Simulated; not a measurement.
## HgF: single-point calculation (part 1 of 2)

The run: single-point calculation of HgF (I4/mmm, 4 atoms in the cell). Method and program: DFT, PBE, plane waves, PAW, spin-polarised.

The structure derives from an entry of the Crystallography Open Database. Figures and captions count atoms from 1; the log counts them from 0 in places.

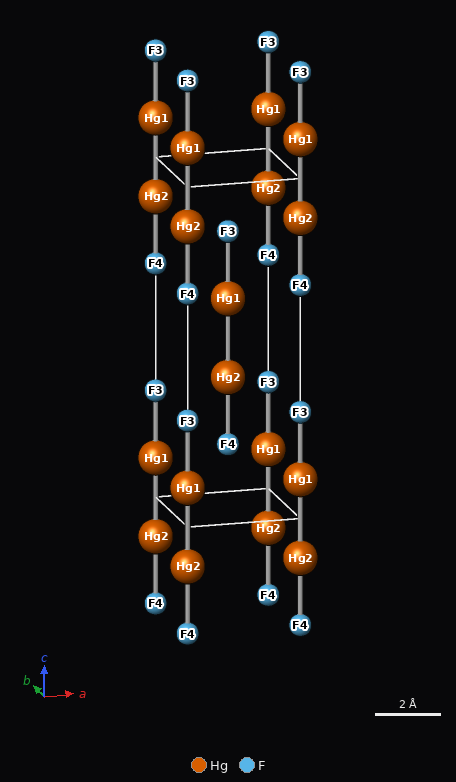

The input geometry (ball-and-stick view of the cell 2 times as large as that of the calculation, set on its symmetry axes, seen slightly off an axis; atoms are numbered from 1 in the order of the input). An atom can appear more than once, as a periodic image.

### Results in brief

| quantity | value |
| --- | --- |
| outcome | converged |
| space group (tolerance 0.01 Å) | I4/mmm (139) |
| electrons treated | 54 |
| free energy | −29242.8018 eV |
| Fermi energy | 8.790 eV |
| gap on the k-point mesh | 1.44 eV |
| net moment of the cell | 0.00 μB |
| integrated absolute moment | 0.00 μB |
| pressure | 3.75 GPa |
| largest force (length of the vector) | 0.004 eV/Å |
| hardware | 4 threads of Arm Neoverse V2, 24 GiB of memory available, shared host |
| wall time | 14 s (CPU time 56 s) |
| peak memory | 0.68 GiB |

### Remarks

Settings chosen away from the usual ones: magnetization = {"spin_polarized": true}, scf.mixing.preconditioner = "none", accuracy = "high". The program warns: some starting moments were not kept. Spin–orbit coupling is left out, which matters for Hg.

### Input file
```yaml
crystal:
  lattice:
    - [-1.823442123325, 1.823442123325, 5.489270043551]
    - [1.823442123325, -1.823442123325, 5.489270043551]
    - [1.823442123325, 1.823442123325, -5.489270043551]
  atoms:
    - { symbol: Hg, position: [0.1156499513102, 0.1156499513102, -2.266834583661e-34], spin: 0.2 }
    - { symbol: Hg, position: [0.8843500486898, 0.8843500486898, -7.255103435813e-35], spin: 0.2 }
    - { symbol: F, position: [0.3132751733423, 0.3132751733423, 1.117239189981e-34], spin: 0.2 }
    - { symbol: F, position: [0.6867248266577, 0.6867248266577, 8.421381117662e-35], spin: 0.2 }
basis:
  ecutwfc: 420
  ecutrho_ratio: 4
kpoints:
  mp_grid: { grid: [10, 10, 10] }
hamiltonian:
  xc: pbe
scf:
  occupations: { method: gaussian, width: 0.05 }
  mixing: { preconditioner: none }
output:
  forces: true
  stress: true
  write_density: true
  write_potential: true
  elf: true
  volumetric_format: npy
magnetization:
  spin_polarized: true
accuracy: high
```

Run as:
```bash
dft run input.yaml --threads 4 --pin off --max-ram 8192MiB --backend cpu --events-out ev --progress --plain --runs-dir out
```

### The program's output
```
Engine: dft, aarch64-unknown-linux-gnu
Pseudopotentials: kind: paw
Pseudopotential: Hg, paw, valence charge 20, recommended cutoff 420 eV (normal), Hg.paw
Pseudopotential: F, paw, valence charge 7, recommended cutoff 420 eV (normal), F.paw
Functional definition: PBE
  parameter kappa = 0.804
  parameter beta = 0.06672455060314922
  exchange = pbe_x(kappa = kappa, mu = beta*pi^2/3)
  correlation = pbe_c(beta = beta)
Crystal: 4 atoms, lattice volume = 73.006 Å³
Basis set: ecut = 420 eV, 1423 PW (Γ), exchange–correlation on 96×96×96 points (8 copies of the dense FFT grid, shifted against one another)
Bands: 33, of which v1, the nominal top of the filled ones, is band 27 counted from 1 (26 counted from 0)
Symmetry: 16 space group operations
Space group: I4/mmm (ITA 139), of the structure as read, at distance tolerance 4.2e-5 Å
Magnetic group: BNS 139.531 (UNI 1191), of the structure as read, at distance tolerance 4.2e-5 Å
k-points: 102 of 1000
Non-local potential: Hg, projectors of the file, l = 0: 3, l = 1: 2, l = 2: 2, l = 3: 1
Non-local potential: F, projectors of the file, l = 0: 2, l = 1: 2, l = 2: 1
PAW form: soft (Blöchl's): semilocal exchange-correlation on the pseudo side does not see the compensation charge
PAW one-centre angular grid: Hg, 590 points (default); XC on 64 Gauss nodes
PAW one-centre angular grid: F, 110 points (default); XC on 64 Gauss nodes
Initial density: superposition of atomic densities (chi_scale 0.1, normalization cell, long waves kept (reshape's long-wave potential 0.75 eV rms))
Starting moments: Σ|m| = 0.8 μB on 4 of 4 sites
Initial wavefunctions: pseudopotential atomic-orbital guess
Functional: x = pbe(κ = 0.804, μ = 0.2195149727645171), c = pbe(β = 0.06672455060314922)
SCF iter   1: F=—  HF=-29254.304325 eV  |F-HF|=—  |Δ(HF+E_count)|=         —  Δρ=1.38e-1 (↑1.38e-1 ↓1.28e-1)  dr2=6.17e1  dr2_m=1.02e-1  M=0.048 μB ∫|m|=0.184 μB  β_m=0.30  ethr=3.10e-3  ⟨swp⟩=6.2  Hψ=29624  notcnv=0
SCF iter   2: F=—  HF=-29244.448588 eV  |F-HF|=—  |Δ(HF+E_count)|=    9.86e0  Δρ=6.46e-2 (↑4.90e-2 ↓6.46e-2)  dr2=6.54e0  dr2_m=7.80e-2  M=0.000 μB ∫|m|=0.066 μB  β_m=0.30  ethr=3.10e-3  ⟨swp⟩=4.1  Hψ=19700  notcnv=0  defer=263
SCF iter   3: F=—  HF=-29242.812902 eV  |F-HF|=—  |Δ(HF+E_count)|=    1.64e0  Δρ=2.22e-2 (↑1.36e-2 ↓2.22e-2)  dr2=4.81e-1  dr2_m=3.94e-2  M=0.000 μB ∫|m|=0.057 μB  β_m=0.30  ethr=3.10e-3  ⟨swp⟩=2.5  Hψ=13328  notcnv=0  defer=276
SCF iter   4: F=—  HF=-29242.786290 eV  |F-HF|=—  |Δ(HF+E_count)|=   2.66e-2  Δρ=1.23e-2 (↑1.23e-2 ↓6.89e-3)  dr2=8.65e-2  dr2_m=2.08e-2  M=0.000 μB ∫|m|=0.047 μB  β_m=0.30  ethr=8.90e-4  ⟨swp⟩=2.0  Hψ=13178  notcnv=0  defer=286
SCF iter   5: F=—  HF=-29242.804896 eV  |F-HF|=—  |Δ(HF+E_count)|=   1.86e-2  Δρ=7.54e-3 (↑3.87e-3 ↓7.54e-3)  dr2=4.32e-2  dr2_m=1.12e-2  M=0.000 μB ∫|m|=0.035 μB  β_m=0.30  ethr=1.60e-4  ⟨swp⟩=2.8  Hψ=11483  notcnv=0  defer=286
SCF iter   6: F=—  HF=-29242.800181 eV  |F-HF|=—  |Δ(HF+E_count)|=   4.71e-3  Δρ=3.10e-3 (↑3.10e-3 ↓2.95e-3)  dr2=1.32e-4  dr2_m=6.05e-3  M=0.000 μB ∫|m|=0.028 μB  β_m=0.30  ethr=8.00e-5  ⟨swp⟩=2.0  Hψ=12891  notcnv=0  defer=280
SCF iter   7: F=—  HF=-29242.801030 eV  |F-HF|=—  |Δ(HF+E_count)|=   8.48e-4  Δρ=2.33e-3 (↑2.14e-3 ↓2.33e-3)  dr2=9.72e-5  dr2_m=3.31e-3  M=0.000 μB ∫|m|=0.021 μB  β_m=0.30  ethr=2.45e-7  ⟨swp⟩=1.6  Hψ=8472  notcnv=0  defer=280
Mixer restart at iter 7: flushing history
spin-set hold released at iteration 7 (site moments contracting): the magnetisation degrees of freedom join the quasi-Newton model from the next iteration; the mixer history was flushed
SCF iter   8: F=—  HF=-29242.801391 eV  |F-HF|=—  |Δ(HF+E_count)|=   3.61e-4  Δρ=1.69e-3 (↑1.69e-3 ↓1.62e-3)  dr2=2.03e-5  dr2_m=1.82e-3  M=0.000 μB ∫|m|=0.017 μB  β_m=0.65  ethr=1.80e-7  ⟨swp⟩=1.5  Hψ=8390  notcnv=0  defer=280
SCF iter   9: F=—  HF=-29242.802149 eV  |F-HF|=—  |Δ(HF+E_count)|=   7.58e-4  Δρ=7.81e-4 (↑4.61e-4 ↓7.81e-4)  dr2=8.69e-4  dr2_m=1.81e-5  M=0.000 μB ∫|m|=0.003 μB  β_m=0.48  ethr=3.76e-8  ⟨swp⟩=3.0  Hψ=14972  notcnv=0  defer=280
SCF iter  10: F=—  HF=-29242.801931 eV  |F-HF|=—  |Δ(HF+E_count)|=   2.18e-4  Δρ=9.58e-5 (↑9.58e-5 ↓8.94e-5)  dr2=5.46e-7  dr2_m=5.56e-6  M=0.000 μB ∫|m|=0.002 μB  β_m=0.74  ethr=3.76e-8  ⟨swp⟩=3.1  Hψ=12393  notcnv=0  defer=280
SCF iter  11: F=—  HF=-29242.801829 eV  |F-HF|=—  |Δ(HF+E_count)|=   1.03e-4  Δρ=3.15e-5 (↑3.11e-5 ↓3.15e-5)  dr2=1.20e-7  dr2_m=6.21e-7  M=0.000 μB ∫|m|=0.001 μB  β_m=0.87  ethr=1.85e-10  ⟨swp⟩=14.9  Hψ=51646  notcnv=0
SCF iter  12: F=—  HF=-29242.801829 eV  |F-HF|=—  |Δ(HF+E_count)|=   5.25e-7  Δρ=9.91e-6 (↑9.50e-6 ↓9.91e-6)  dr2=2.94e-7  dr2_m=2.43e-9  M=0.000 μB ∫|m|=0.000 μB  β_m=0.67  ethr=1.85e-10  ⟨swp⟩=8.9  Hψ=43244  notcnv=0
SCF iter  13: F=—  HF=-29242.801829 eV  |F-HF|=—  |Δ(HF+E_count)|=   1.07e-7  Δρ=1.11e-6 (↑1.11e-6 ↓8.31e-7)  dr2=1.20e-9  dr2_m=3.47e-10  M=0.000 μB ∫|m|=0.000 μB  β_m=0.70  ethr=1.85e-10  ⟨swp⟩=5.3  Hψ=39455  notcnv=0
iter 14 met the thresholds in force, and the SCF goes on for the forces or the stress (scf.convergence.dr2_threshold)
SCF iter  14: F=-29242.801829 eV  HF=-29242.801829 eV  |F-HF|=4.37e-10  |Δ(HF+E_count)|=  3.06e-10  Δρ=5.10e-7 (↑2.87e-7 ↓5.10e-7)  dr2=5.88e-10  dr2_m=3.95e-11  M=0.000 μB ∫|m|=0.000 μB  β_m=0.59  ethr=2.21e-12  ⟨swp⟩=6.1  Hψ=32493  notcnv=0
SCF iter  15: F=-29242.801829 eV  HF=-29242.801829 eV  |F-HF|=2.55e-11  |Δ(HF+E_count)|=  1.35e-10  Δρ=1.57e-7 (↑1.57e-7 ↓1.35e-7)  dr2=3.42e-12  dr2_m=1.33e-11  M=0.000 μB ∫|m|=0.000 μB  ethr=1.00e-12  ⟨swp⟩=4.0  Hψ=31494  notcnv=0
SCF 1 converged in 15 iterations: F = -29242.801829 eV  dr2 = 3.42e-12
  greatest PAW one-centre occupation: 1.000 electrons in one spin orbital (limit 2), on the Hg atom at site 1 (counted from 0), in its partial waves of l = 0
```

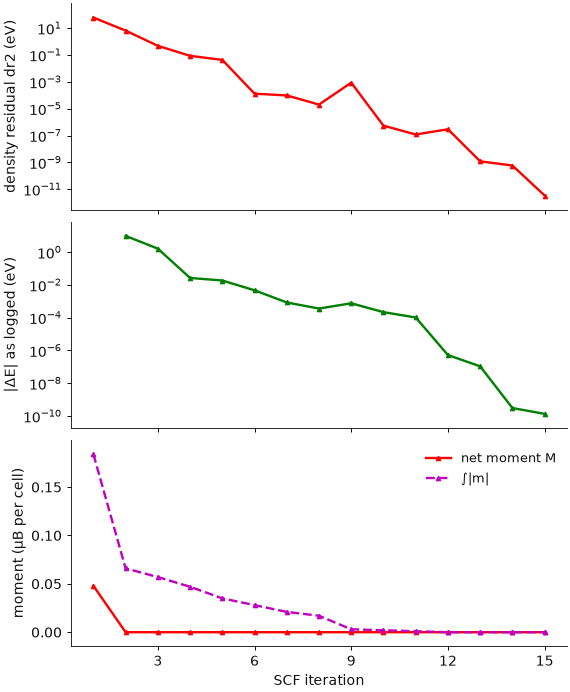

Convergence of the self-consistent field: density residual dr2, size of the energy change and magnetic moment against the SCF iteration. The residual falls unevenly and jumps up by a factor of two or more 2 times on the way down. The net moment stays at 0.0 μB per cell, and ∫|m| falls to zero.

```
WARN: the starting moments were not kept: the SCF closed with an absolute magnetisation of 3.4e-6 μB, where they sum to 0.8 μB in size (4 sites). That is at most 0.1 of that sum. Measured as dr2_m measures the in/out step, that magnetisation stands 1.0e-12 eV from none, at or under the dr2_threshold of 5.4e-11 eV: it is no larger than a step whose dr2_m would equal this threshold. The system may hold no moment; this SCF shows only that its start led to no more than that. To try another start: raise the starting moments (crystal.atoms[].spin, magnetization.per_species, magnetization.initial_magnetization, or on a non-collinear deck that types none of these the spinor_matrix: blocks that start its atoms; where the total moment is fixed, keep their sum and leave initial_magnetization as it is; typed ones take the place of any that the run laid by itself, positive ones on a crystal's lanthanoids without a Hubbard term where scf.initial_density.shell_occupations: [] is typed) or, if the notice of its spin-set hold's release reads "site moments contracting" or "site moments show no strong build", lengthen the hold (scf.mixing.spin_hold: { on: { confirm: 4 } }). Each may lead to a state that holds a moment. A second SCF, from the converged charge density, with the starting moments and any scf.initial_density.shell_occupations laid on it anew, would have followed, and was not run: the deck does not ask for one (magnetization.retry_lost_moments is false, the default). To let it run, set magnetization.retry_lost_moments: true and run the deck again, where that key's refused combinations let it; where memory then withholds it, that run's warning says so.
SCF converged after 15 iterations
Magnetization: 0.0000 μB (27.0000 up, 27.0000 down)
Absolute magnetization: 0.0000 μB (∫|ρ↑−ρ↓|, with the PAW one-centre terms)
Spin contamination: 0.0000 ħ² per cell (⟨S²⟩ above its minimum at these occupations)
Per-site moments (μB) at R_I (Å): [(-4.071590710143912e-7, 0.8949750241995102), (-4.0715907101966267e-7, 0.894975024199511), (-1.568758727216226e-7, 0.8949750241995102), (-1.5687587273752932e-7, 0.894975024199511)]
Free energy (F): -29242.801829 eV
Harris-Foulkes:  -29242.801829 eV  (|F-HF|=2.55e-11)
Internal energy: -29242.801829 eV  (E = F + TS)
E sigma→0 (E₀):  -29242.801829 eV
Fermi energy:    8.790101 eV
--- Per-component energies (eV) ---
  E_band       = -961.665534
  E_kinetic    = 1618.724571
  E_local      = -6881.837467  (includes V_loc(G=0)·N_el)
  E_nonlocal   = 294.925292
  E_hartree    = 2874.353335
  E_xc         = -598.741111
  E_vxc        = -726.752458  (∫ρ·V_xc dr)
  E_paw        = -20290.418263  (= ΣΔE_a)
  E_vpaw       = -1015.437930  (= ΣTr[D̂ρ^β])
  E_aug_tail   = 0.005853  (compensation charges beyond the density's cutoff)
  E_ewald      = -6259.814038
  E_smearing   = -0.000000  (= −TS)
  E_closure    = -0.000000  (closes the sum)
  Σ components = -29242.801829   (vs F -29242.801829, Δ=0.00e0)
--- Forces (eV/Å), atoms counted from 1 ---
  atom   1  Hg     0.00000000     0.00000000     0.00278765
  atom   2  Hg     0.00000000    -0.00000000    -0.00278765
  atom   3  F     -0.00000000     0.00000000    -0.00409996
  atom   4  F      0.00000000    -0.00000000     0.00409996
  max |Σ_I F_I| component: 5.20e-18 eV/Å
--- Stress (GPa, compression-positive) ---
        3.727044       0.000000       0.000000
        0.000000       3.727044       0.000000
        0.000000      -0.000000       3.795326
  P = ⅓ Tr σ = 3.7498 GPa (37.498 kbar)
```
